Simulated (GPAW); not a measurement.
# Bands of Be₂C along high-symmetry lines

Be₂C in the cubic space group Fm3̄m, with a = 4.330 Å. The plot shows bands calculated in GPAW with the PBE functional (a plane-wave cutoff of 600 eV). Dots are the computed points. Zero is the top of the valence band.

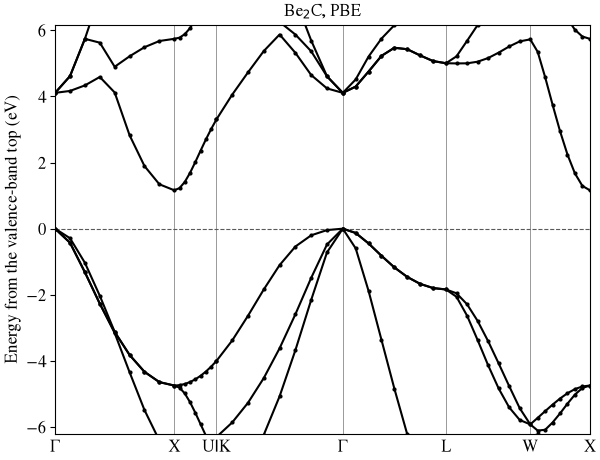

## Questions

1. Where on the path does the valence band peak?
2. Where does the lowest empty state lie?
3. Is the gap on this path direct, and how large is it?

## Answers

1. At Γ.
2. At X.
3. Indirect, 1.16 eV; the smallest vertical gap is 4.11 eV.

PBE as a rule gives too small a gap, so the measured one is probably larger.

Measured cost of this study's runs, whether or not they are used above (GPAW, PBE, Be2C, 3 atoms, cutoff 600 eV), all on 4 MPI ranks of Arm Neoverse V2, shared host:

| run | k-mesh | wall time |
| --- | --- | --- |
| SCF | 10×10×10 | 4.2 s |
| bands | – | 3.9 s |

Each time is that of one step. Some steps read the files of earlier runs, which need not all be listed here.
